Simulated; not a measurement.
# Geometry relaxation of Eu₂BBrN₂ (part 1 of 8)

- system: Eu₂BBrN₂ (disordered cell, 18 atoms in the cell)
- method: DFT PBEsol, scalar-relativistic, plane waves, PAW, spin-polarised

The structure derives from a Materials Project entry. It belongs to a series of runs on one base structure; here: the quenched cell relaxed, volume free. Figures and captions count atoms from 1; the log counts them from 0 in places.

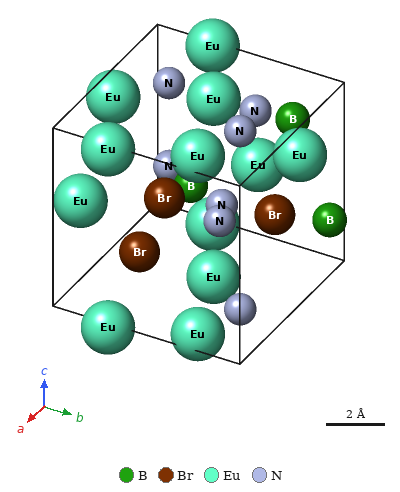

Figure 1. The structure as given in the input (spheres-only view of the cell of the calculation, seen at an oblique angle). An atom can appear more than once, as a periodic image.

### Input file
```yaml
crystal:
  lattice:
    - [7.423289002, 0.0, 0.0]
    - [0.0, 7.423289002, 0.0]
    - [0.0, 0.0, 7.423289002]
  atoms:
    - { symbol: B, position: [0.1711455206, 0.2734684429, 0.2840052372] }
    - { symbol: B, position: [0.1099074044, 0.7849951599, 0.7876862302] }
    - { symbol: B, position: [0.0443236113, 0.9460882915, 0.2361197186] }
    - { symbol: Br, position: [0.444894382, 0.877051994, 0.476357194] }
    - { symbol: Br, position: [0.762073908, 0.4633652598, 0.6196760189] }
    - { symbol: Br, position: [0.6009405255, 0.2398951869, 0.150752956] }
    - { symbol: Eu, position: [0.8862981751, 0.7120531889, 0.0091350691], spin: 7.24 }
    - { symbol: Eu, position: [0.4311293863, 0.5414814403, 0.0103273183], spin: 7.24 }
    - { symbol: Eu, position: [0.4318949221, 0.0041427132, 0.8455752499], spin: 7.24 }
    - { symbol: Eu, position: [0.1321887689, 0.6127054697, 0.4876063971], spin: 7.24 }
    - { symbol: Eu, position: [0.0035142039, 0.2967642995, 0.9792691093], spin: 7.24 }
    - { symbol: Eu, position: [0.8721266639, 0.076152055, 0.541721403], spin: 7.24 }
    - { symbol: "N", position: [0.5891489439, 0.7725239625, 0.9954510949] }
    - { symbol: "N", position: [0.1994769671, 0.6358614458, 0.8386294126] }
    - { symbol: "N", position: [0.1838063492, 0.4470011321, 0.2389029392] }
    - { symbol: "N", position: [0.1702445839, 0.1563822122, 0.820863833] }
    - { symbol: "N", position: [0.0913719317, 0.1137507179, 0.2957296048] }
    - { symbol: "N", position: [0.9572273932, 0.8684377857, 0.7361239861] }
basis:
  ecutwfc: 420
kpoints:
  mp_grid: { grid: [1, 1, 1] }
hamiltonian:
  xc: pbesol
scf:
  occupations: { method: gaussian, width: 0.05 }
  lower_state_search: "off"
output:
  forces: true
  stress: true
  eigenvalues: true
  populations: true
magnetization:
  spin_polarized: true
relax:
  adjacent_minimum: "off"
  f_tol: 0.05
  max_steps: 45
  cell: { stress_tol: 0.3, fix: [shape] }
```

Command:
```bash
dft run input.yaml --threads 8 --pin off --max-ram 14336MiB --backend cpu --events-out ev --progress --plain --runs-dir out
```

### Output
```
Eu: projections on atomic orbitals take those of the free atom [Kr 4d10] 4f7 5s2 5p6 5d0 6s2, of charge +0.00 (hamiltonian.pseudopotentials.projection_atoms); the dataset's partial waves leave at most 1.0e-3 of an orbital's norm unspanned inside its sphere
Engine: dft, aarch64-unknown-linux-gnu
Pseudopotentials: kind: paw
Pseudopotential: B, paw, valence charge 3, recommended cutoff 420 eV (normal), B.paw
Pseudopotential: Br, paw, valence charge 7, recommended cutoff 420 eV (normal), Br.paw
Pseudopotential: Eu, paw, valence charge 17, recommended cutoff 420 eV (normal), Eu.paw
Pseudopotential: N, paw, valence charge 5, recommended cutoff 420 eV (normal), N.paw
Functional definition: PBEsol
  exchange = pbesol_x
  correlation = pbesol_c
Crystal: 18 atoms, lattice volume = 409.062 Å³
Basis set: ecut = 420 eV, 8025 PW (Γ), exchange–correlation on 100×100×100 points (8 copies of the dense FFT grid, shifted against one another)
Bands: 124, of which v1, the nominal top of the filled ones, is band 81 counted from 1 (80 counted from 0)
Symmetry: 1 space group operations
Space group: P1 (ITA 1), of the structure as read, at distance tolerance 7.4e-5 Å
Magnetic group: BNS 1.1 (UNI 1), of the structure as read, at distance tolerance 7.4e-5 Å
k-points: 1
Non-local potential: B, projectors of the file, l = 0: 2, l = 1: 2, l = 2: 1
Non-local potential: Br, projectors of the file, l = 0: 2, l = 1: 2, l = 2: 2
Non-local potential: Eu, projectors of the file, l = 0: 3, l = 1: 2, l = 2: 2, l = 3: 3
Non-local potential: N, projectors of the file, l = 0: 2, l = 1: 2, l = 2: 1
PAW form: soft (Blöchl's): semilocal exchange-correlation on the pseudo side does not see the compensation charge
PAW frozen core: B, regenerated for the run's functional, and the local potential with it (the file was generated under x = pbe(κ = 0.804, μ = 0.2195149727645171), c = pbe(β = 0.06672455060314922))
PAW frozen core: Br, regenerated for the run's functional, and the local potential with it (the file was generated under x = pbe(κ = 0.804, μ = 0.2195149727645171), c = pbe(β = 0.06672455060314922))
PAW frozen core: Eu, regenerated for the run's functional, and the local potential with it (the file was generated under x = pbe(κ = 0.804, μ = 0.2195149727645171), c = pbe(β = 0.06672455060314922))
PAW frozen core: N, regenerated for the run's functional, and the local potential with it (the file was generated under x = pbe(κ = 0.804, μ = 0.2195149727645171), c = pbe(β = 0.06672455060314922))
PAW one-centre angular grid: B, 110 points (default); XC on 64 Gauss nodes
PAW one-centre angular grid: Br, 110 points (default); XC on 64 Gauss nodes
PAW one-centre angular grid: Eu, 590 points (default); XC on 64 Gauss nodes
PAW one-centre angular grid: N, 110 points (default); XC on 64 Gauss nodes
Initial density: superposition of atomic densities (chi_scale 0.1, normalization cell, long waves kept (reshape's long-wave potential 0.20 eV rms))
Starting moments: Σ|m| = 43.44 μB on 6 of 18 sites
Initial wavefunctions: pseudopotential atomic-orbital guess
Functional: x = pbesol(κ = 0.804, μ = 0.12345679012345678), c = pbesol(β = 0.046)
SCF iter   1: F=—  HF=-62946.315783 eV  |F-HF|=—  |Δ(HF+E_count)|=         —  Δρ=1.92e-1 (↑1.88e-1 ↓1.92e-1)  dr2=1.38e2  dr2_m=1.16e2  M=38.000 μB ∫|m|=39.608 μB  β_m=0.30  ethr=3.10e-3  ⟨swp⟩=6.0  Hψ=974  notcnv=0  defer=6
preconditioner: auto → Kerker (q_TF=auto, 2.338 Å⁻¹)  [metal: Δε(μ)=0.034 eV  Ē_g=11.357 eV  σ=0.050 eV  W_gap=0.37  n_scr=80 (ndim 8)  ℏωp=22.5 eV  f_vac=0.020  D(μ)=55.31/eV (n_scr^D=846)]
spin=Collinear: Kerker preconditioning applied to the charge; magnetization (m = ρ↑ − ρ↓) channel mixes plain (no charge-response kernel on spin).
SCF iter   2: F=—  HF=-62965.211104 eV  |F-HF|=—  |Δ(HF+E_count)|=    1.89e1  Δρ=3.03e-1 (↑2.59e-1 ↓3.03e-1)  dr2=1.17e3  dr2_m=8.76e1  M=26.000 μB ∫|m|=27.517 μB  β_m=0.30  ethr=3.10e-3  ⟨swp⟩=4.0  Hψ=698  notcnv=0  defer=31
SCF iter   3: F=—  HF=-62983.482545 eV  |F-HF|=—  |Δ(HF+E_count)|=    1.83e1  Δρ=2.96e-1 (↑2.67e-1 ↓2.96e-1)  dr2=1.25e3  dr2_m=6.76e1  M=26.000 μB ∫|m|=27.279 μB  β_m=0.30  ethr=3.10e-3  ⟨swp⟩=5.0  Hψ=721  notcnv=0  defer=34
SCF iter   4: F=—  HF=-62984.243110 eV  |F-HF|=—  |Δ(HF+E_count)|=   7.61e-1  Δρ=4.22e-1 (↑3.50e-1 ↓4.22e-1)  dr2=2.47e3  dr2_m=1.23e2  M=10.124 μB ∫|m|=11.506 μB  β_m=0.30  ethr=3.10e-3  ⟨swp⟩=14.5  Hψ=1127  notcnv=0  defer=43
SCF iter   5: F=—  HF=-62939.065163 eV  |F-HF|=—  |Δ(HF+E_count)|=    4.52e1  Δρ=2.46e-1 (↑2.46e-1 ↓2.00e-1)  dr2=9.04e2  dr2_m=2.88e1  M=24.444 μB ∫|m|=25.475 μB  β_m=0.30  ethr=3.10e-3  ⟨swp⟩=7.0  Hψ=668  notcnv=0  defer=37
SCF iter   6: F=—  HF=-62930.741876 eV  |F-HF|=—  |Δ(HF+E_count)|=    8.32e0  Δρ=2.48e-1 (↑2.48e-1 ↓1.51e-1)  dr2=1.44e2  dr2_m=1.31e2  M=36.372 μB ∫|m|=37.467 μB  β_m=0.30  ethr=3.10e-3  ⟨swp⟩=4.5  Hψ=648  notcnv=0  defer=36
SCF iter   7: F=—  HF=-62938.613193 eV  |F-HF|=—  |Δ(HF+E_count)|=    7.87e0  Δρ=3.00e-1 (↑3.00e-1 ↓1.67e-1)  dr2=6.70e2  dr2_m=1.03e2  M=31.596 μB ∫|m|=32.176 μB  β_m=0.30  ethr=3.10e-3  ⟨swp⟩=5.5  Hψ=590  notcnv=0  defer=38
SCF iter   8: F=—  HF=-62940.414043 eV  |F-HF|=—  |Δ(HF+E_count)|=    1.80e0  Δρ=3.39e-1 (↑3.39e-1 ↓1.35e-1)  dr2=6.14e2  dr2_m=1.37e2  M=31.967 μB ∫|m|=32.657 μB  β_m=0.30  ethr=3.10e-3  ⟨swp⟩=5.0  Hψ=771  notcnv=0  defer=35
SCF iter   9: F=—  HF=-62937.803070 eV  |F-HF|=—  |Δ(HF+E_count)|=    2.61e0  Δρ=1.70e-1 (↑1.70e-1 ↓1.21e-1)  dr2=4.27e1  dr2_m=7.37e1  M=40.000 μB ∫|m|=40.967 μB  β_m=1.00  ethr=3.10e-3  ⟨swp⟩=8.5  Hψ=752  notcnv=0  defer=36
SCF iter  10: F=—  HF=-62933.131019 eV  |F-HF|=—  |Δ(HF+E_count)|=    4.67e0  Δρ=9.50e-2 (↑9.50e-2 ↓3.15e-2)  dr2=3.66e1  dr2_m=1.16e1  M=40.000 μB ∫|m|=41.231 μB  β_m=0.30  ethr=3.10e-3  ⟨swp⟩=9.0  Hψ=628  notcnv=0  defer=38
SCF iter  11: F=—  HF=-62939.140094 eV  |F-HF|=—  |Δ(HF+E_count)|=    6.01e0  Δρ=1.20e-1 (↑1.20e-1 ↓2.24e-2)  dr2=6.85e1  dr2_m=1.53e1  M=40.000 μB ∫|m|=40.929 μB  β_m=0.30  ethr=3.10e-3  ⟨swp⟩=4.0  Hψ=550  notcnv=0  defer=50
SCF iter  12: F=—  HF=-62939.603992 eV  |F-HF|=—  |Δ(HF+E_count)|=   4.64e-1  Δρ=6.17e-2 (↑6.17e-2 ↓2.02e-2)  dr2=1.96e1  dr2_m=4.22e0  M=40.000 μB ∫|m|=42.220 μB  β_m=1.00  ethr=3.10e-3  ⟨swp⟩=4.0  Hψ=471  notcnv=0  defer=50
SCF iter  13: F=—  HF=-62940.745859 eV  |F-HF|=—  |Δ(HF+E_count)|=    1.14e0  Δρ=1.54e-1 (↑1.54e-1 ↓1.69e-2)  dr2=1.44e2  dr2_m=1.83e1  M=38.212 μB ∫|m|=39.605 μB  β_m=0.30  ethr=3.10e-3  ⟨swp⟩=7.0  Hψ=670  notcnv=0  defer=39
SCF iter  14: F=—  HF=-62938.901271 eV  |F-HF|=—  |Δ(HF+E_count)|=    1.84e0  Δρ=6.04e-2 (↑6.04e-2 ↓3.16e-2)  dr2=1.52e1  dr2_m=5.80e0  M=40.000 μB ∫|m|=41.688 μB  β_m=0.30  ethr=3.10e-3  ⟨swp⟩=6.5  Hψ=690  notcnv=0  defer=51
SCF iter  15: F=—  HF=-62939.892684 eV  |F-HF|=—  |Δ(HF+E_count)|=   9.91e-1  Δρ=1.20e-1 (↑1.20e-1 ↓2.29e-2)  dr2=6.59e1  dr2_m=1.50e1  M=39.500 μB ∫|m|=40.879 μB  β_m=0.30  ethr=3.10e-3  ⟨swp⟩=6.5  Hψ=597  notcnv=0  defer=37
SCF iter  16: F=—  HF=-62940.345904 eV  |F-HF|=—  |Δ(HF+E_count)|=   4.53e-1  Δρ=1.40e-1 (↑1.40e-1 ↓1.85e-2)  dr2=9.23e1  dr2_m=2.04e1  M=40.000 μB ∫|m|=41.071 μB  β_m=0.30  ethr=3.10e-3  ⟨swp⟩=8.5  Hψ=918  notcnv=0  defer=36
SCF iter  17: F=—  HF=-62940.058516 eV  |F-HF|=—  |Δ(HF+E_count)|=   2.87e-1  Δρ=1.01e-1 (↑1.01e-1 ↓1.81e-2)  dr2=4.19e1  dr2_m=1.17e1  M=40.000 μB ∫|m|=41.472 μB  β_m=0.30  ethr=3.10e-3  ⟨swp⟩=9.5  Hψ=878  notcnv=0  defer=30
SCF iter  18: F=—  HF=-62939.238414 eV  |F-HF|=—  |Δ(HF+E_count)|=   8.20e-1  Δρ=5.86e-2 (↑5.86e-2 ↓1.51e-2)  dr2=1.15e1  dr2_m=4.72e0  M=40.000 μB ∫|m|=42.143 μB  β_m=0.30  ethr=3.10e-3  ⟨swp⟩=5.5  Hψ=582  notcnv=0  defer=37
Mixer restart at iter 18: flushing history
spin-set hold released at iteration 18 (site moments' squared step at or under half its running peak, from the soft ceiling on): the magnetisation degrees of freedom join the quasi-Newton model from the next iteration; the mixer history was flushed
SCF iter  19: F=—  HF=-62939.674048 eV  |F-HF|=—  |Δ(HF+E_count)|=   4.36e-1  Δρ=4.82e-2 (↑4.82e-2 ↓1.17e-2)  dr2=1.18e1  dr2_m=1.97e0  M=40.000 μB ∫|m|=41.699 μB  β_m=0.24  ethr=3.10e-3  ⟨swp⟩=6.5  Hψ=1030  notcnv=0  defer=58
SCF iter  20: F=—  HF=-62938.921086 eV  |F-HF|=—  |Δ(HF+E_count)|=   7.53e-1  Δρ=5.08e-2 (↑5.08e-2 ↓1.01e-2)  dr2=1.11e1  dr2_m=2.97e0  M=40.000 μB ∫|m|=41.963 μB  β_m=0.21  ethr=3.10e-3  ⟨swp⟩=4.0  Hψ=517  notcnv=0  defer=64
SCF iter  21: F=—  HF=-62938.734213 eV  |F-HF|=—  |Δ(HF+E_count)|=   1.87e-1  Δρ=2.75e-2 (↑2.75e-2 ↓8.53e-3)  dr2=3.57e0  dr2_m=9.44e-1  M=40.000 μB ∫|m|=42.384 μB  β_m=0.21  ethr=3.10e-3  ⟨swp⟩=4.0  Hψ=431  notcnv=0  defer=42
SCF iter  22: F=—  HF=-62938.671552 eV  |F-HF|=—  |Δ(HF+E_count)|=   6.27e-2  Δρ=2.27e-2 (↑2.27e-2 ↓6.72e-3)  dr2=1.87e0  dr2_m=6.94e-1  M=40.000 μB ∫|m|=42.205 μB  β_m=0.09  ethr=2.20e-3  ⟨swp⟩=5.0  Hψ=586  notcnv=0  defer=56
SCF iter  23: F=—  HF=-62938.585475 eV  |F-HF|=—  |Δ(HF+E_count)|=   8.61e-2  Δρ=1.19e-2 (↑1.19e-2 ↓5.05e-3)  dr2=5.69e-1  dr2_m=2.11e-1  M=40.000 μB ∫|m|=42.244 μB  β_m=0.23  ethr=1.15e-3  ⟨swp⟩=6.0  Hψ=485  notcnv=0  defer=37
SCF iter  24: F=—  HF=-62938.596633 eV  |F-HF|=—  |Δ(HF+E_count)|=   1.12e-2  Δρ=1.16e-2 (↑1.16e-2 ↓1.83e-3)  dr2=7.63e-1  dr2_m=1.25e-1  M=40.000 μB ∫|m|=42.215 μB  β_m=0.19  ethr=3.51e-4  ⟨swp⟩=4.5  Hψ=495  notcnv=0  defer=56
SCF iter  25: F=—  HF=-62938.566238 eV  |F-HF|=—  |Δ(HF+E_count)|=   3.04e-2  Δρ=5.42e-3 (↑5.42e-3 ↓1.69e-3)  dr2=2.38e-1  dr2_m=2.85e-2  M=40.000 μB ∫|m|=42.265 μB  β_m=0.59  ethr=3.51e-4  ⟨swp⟩=6.5  Hψ=459  notcnv=0  defer=35
SCF iter  26: F=—  HF=-62938.596402 eV  |F-HF|=—  |Δ(HF+E_count)|=   3.02e-2  Δρ=1.14e-2 (↑1.14e-2 ↓8.38e-4)  dr2=6.25e-1  dr2_m=1.25e-1  M=40.000 μB ∫|m|=42.450 μB  β_m=0.43  ethr=1.47e-4  ⟨swp⟩=5.0  Hψ=587  notcnv=0  defer=51  recentre
SCF iter  27: F=—  HF=-62938.564932 eV  |F-HF|=—  |Δ(HF+E_count)|=   3.15e-2  Δρ=7.15e-3 (↑7.15e-3 ↓9.00e-4)  dr2=2.67e-1  dr2_m=4.85e-2  M=40.000 μB ∫|m|=42.322 μB  β_m=0.35  ethr=1.47e-4  ⟨swp⟩=5.0  Hψ=540  notcnv=0  defer=48
SCF iter  28: F=—  HF=-62938.562760 eV  |F-HF|=—  |Δ(HF+E_count)|=   2.17e-3  Δρ=5.79e-3 (↑5.79e-3 ↓6.38e-4)  dr2=1.80e-1  dr2_m=3.19e-2  M=40.000 μB ∫|m|=42.363 μB  β_m=0.26  ethr=1.47e-4  ⟨swp⟩=4.0  Hψ=391  notcnv=0  defer=45
SCF iter  29: F=—  HF=-62938.561426 eV  |F-HF|=—  |Δ(HF+E_count)|=   1.33e-3  Δρ=6.29e-3 (↑6.29e-3 ↓4.39e-4)  dr2=2.19e-1  dr2_m=3.70e-2  M=40.000 μB ∫|m|=42.383 μB  β_m=0.21  ethr=1.11e-4  ⟨swp⟩=4.5  Hψ=457  notcnv=0  defer=40
SCF iter  30: F=—  HF=-62938.556909 eV  |F-HF|=—  |Δ(HF+E_count)|=   4.52e-3  Δρ=2.48e-3 (↑2.48e-3 ↓4.35e-4)  dr2=4.75e-2  dr2_m=5.84e-3  M=40.000 μB ∫|m|=42.432 μB  β_m=0.18  ethr=1.11e-4  ⟨swp⟩=7.0  Hψ=410  notcnv=0  defer=39
SCF iter  31: F=—  HF=-62938.554760 eV  |F-HF|=—  |Δ(HF+E_count)|=   2.15e-3  Δρ=1.45e-3 (↑1.45e-3 ↓3.62e-4)  dr2=2.24e-2  dr2_m=2.00e-3  M=40.000 μB ∫|m|=42.423 μB  β_m=0.22  ethr=2.93e-5  ⟨swp⟩=2.0  Hψ=280  notcnv=0  defer=38
SCF iter  32: F=—  HF=-62938.554106 eV  |F-HF|=—  |Δ(HF+E_count)|=   6.54e-4  Δρ=1.08e-3 (↑1.08e-3 ↓3.36e-4)  dr2=1.31e-2  dr2_m=1.11e-3  M=40.000 μB ∫|m|=42.422 μB  β_m=0.28  ethr=1.38e-5  ⟨swp⟩=3.5  Hψ=288  notcnv=0  defer=38
SCF iter  33: F=—  HF=-62938.554505 eV  |F-HF|=—  |Δ(HF+E_count)|=   3.99e-4  Δρ=1.93e-3 (↑1.93e-3 ↓2.78e-4)  dr2=2.33e-2  dr2_m=3.45e-3  M=40.000 μB ∫|m|=42.430 μB  β_m=0.22  ethr=8.11e-6  ⟨swp⟩=5.0  Hψ=311  notcnv=0  defer=38
SCF iter  34: F=—  HF=-62938.554230 eV  |F-HF|=—  |Δ(HF+E_count)|=   2.75e-4  Δρ=1.18e-3 (↑1.18e-3 ↓2.59e-4)  dr2=1.02e-2  dr2_m=1.36e-3  M=40.000 μB ∫|m|=42.429 μB  β_m=0.12  ethr=8.11e-6  ⟨swp⟩=5.5  Hψ=355  notcnv=0  defer=38
SCF iter  35: F=—  HF=-62938.554157 eV  |F-HF|=—  |Δ(HF+E_count)|=   7.30e-5  Δρ=4.70e-4 (↑4.70e-4 ↓2.03e-4)  dr2=2.89e-3  dr2_m=2.18e-4  M=40.000 μB ∫|m|=42.430 μB  β_m=0.22  ethr=6.28e-6  ⟨swp⟩=1.5  Hψ=274  notcnv=0  defer=38
SCF iter  36: F=—  HF=-62938.554373 eV  |F-HF|=—  |Δ(HF+E_count)|=   2.16e-4  Δρ=6.31e-4 (↑6.31e-4 ↓1.20e-4)  dr2=2.05e-3  dr2_m=4.14e-4  M=40.000 μB ∫|m|=42.428 μB  β_m=0.28  ethr=1.78e-6  ⟨swp⟩=3.5  Hψ=368  notcnv=0  defer=38
SCF iter  37: F=—  HF=-62938.554479 eV  |F-HF|=—  |Δ(HF+E_count)|=   1.06e-4  Δρ=7.50e-4 (↑7.50e-4 ↓9.68e-5)  dr2=3.21e-3  dr2_m=5.16e-4  M=40.000 μB ∫|m|=42.425 μB  β_m=0.19  ethr=1.27e-6  ⟨swp⟩=3.5  Hψ=307  notcnv=0  defer=38
SCF iter  38: F=—  HF=-62938.554407 eV  |F-HF|=—  |Δ(HF+E_count)|=   7.23e-5  Δρ=2.60e-4 (↑2.60e-4 ↓9.08e-5)  dr2=4.39e-4  dr2_m=7.42e-5  M=40.000 μB ∫|m|=42.426 μB  β_m=0.18  ethr=1.27e-6  ⟨swp⟩=2.0  Hψ=244  notcnv=0  defer=38
SCF iter  39: F=—  HF=-62938.554421 eV  |F-HF|=—  |Δ(HF+E_count)|=   1.45e-5  Δρ=1.29e-4 (↑1.29e-4 ↓6.99e-5)  dr2=1.53e-4  dr2_m=1.99e-5  M=40.000 μB ∫|m|=42.425 μB  β_m=0.30  ethr=2.71e-7  ⟨swp⟩=2.5  Hψ=288  notcnv=0  defer=38
SCF iter  40: F=—  HF=-62938.554446 eV  |F-HF|=—  |Δ(HF+E_count)|=   2.50e-5  Δρ=1.97e-4 (↑1.97e-4 ↓5.18e-5)  dr2=2.27e-4  dr2_m=3.94e-5  M=40.000 μB ∫|m|=42.422 μB  β_m=0.27  ethr=9.42e-8  ⟨swp⟩=1.5  Hψ=280  notcnv=0  defer=38
SCF iter  41: F=—  HF=-62938.554447 eV  |F-HF|=—  |Δ(HF+E_count)|=   1.10e-6  Δρ=2.04e-4 (↑2.04e-4 ↓4.28e-5)  dr2=2.36e-4  dr2_m=3.99e-5  M=40.000 μB ∫|m|=42.422 μB  β_m=0.22  ethr=9.42e-8  ⟨swp⟩=2.0  Hψ=237  notcnv=0  defer=38
SCF iter  42: F=—  HF=-62938.554460 eV  |F-HF|=—  |Δ(HF+E_count)|=   1.27e-5  Δρ=8.28e-5 (↑8.28e-5 ↓2.67e-5)  dr2=5.53e-5  dr2_m=6.68e-6  M=40.000 μB ∫|m|=42.419 μB  β_m=0.26  ethr=9.42e-8  ⟨swp⟩=1.5  Hψ=230  notcnv=0  defer=38
SCF iter  43: F=—  HF=-62938.554491 eV  |F-HF|=—  |Δ(HF+E_count)|=   3.04e-5  Δρ=5.17e-5 (↑5.17e-5 ↓1.74e-5)  dr2=2.46e-5  dr2_m=2.39e-6  M=40.000 μB ∫|m|=42.418 μB  β_m=0.33  ethr=3.41e-8  ⟨swp⟩=1.5  Hψ=234  notcnv=0  defer=38
SCF iter  44: F=—  HF=-62938.554496 eV  |F-HF|=—  |Δ(HF+E_count)|=   5.08e-6  Δρ=1.24e-4 (↑1.24e-4 ↓1.16e-5)  dr2=8.28e-5  dr2_m=1.45e-5  M=40.000 μB ∫|m|=42.417 μB  β_m=0.23  ethr=1.52e-8  ⟨swp⟩=2.0  Hψ=287  notcnv=0  defer=38  recentre
SCF iter  45: F=—  HF=-62938.554493 eV  |F-HF|=—  |Δ(HF+E_count)|=   2.46e-6  Δρ=3.16e-5 (↑3.16e-5 ↓1.25e-5)  dr2=1.03e-5  dr2_m=1.02e-6  M=40.000 μB ∫|m|=42.417 μB  β_m=0.38  ethr=1.52e-8  ⟨swp⟩=1.5  Hψ=238  notcnv=0  defer=38
SCF iter  46: F=—  HF=-62938.554495 eV  |F-HF|=—  |Δ(HF+E_count)|=   1.59e-6  Δρ=3.64e-5 (↑3.64e-5 ↓8.76e-6)  dr2=9.62e-6  dr2_m=1.34e-6  M=40.000 μB ∫|m|=42.417 μB  β_m=0.42  ethr=6.38e-9  ⟨swp⟩=2.0  Hψ=269  notcnv=0  defer=38
SCF iter  47: F=—  HF=-62938.554495 eV  |F-HF|=—  |Δ(HF+E_count)|=   2.82e-7  Δρ=2.24e-5 (↑2.24e-5 ↓5.29e-6)  dr2=4.45e-6  dr2_m=4.79e-7  M=40.000 μB ∫|m|=42.417 μB  β_m=0.42  ethr=5.94e-9  ⟨swp⟩=1.5  Hψ=211  notcnv=0  defer=38
```

Run time: the PBEsol cell relaxation behind this (18 atoms in its input) took 3.5 min on 8 threads of Arm Neoverse V1, with a peak memory of 0.73 GiB. The host was shared with other jobs. The program was a development build.
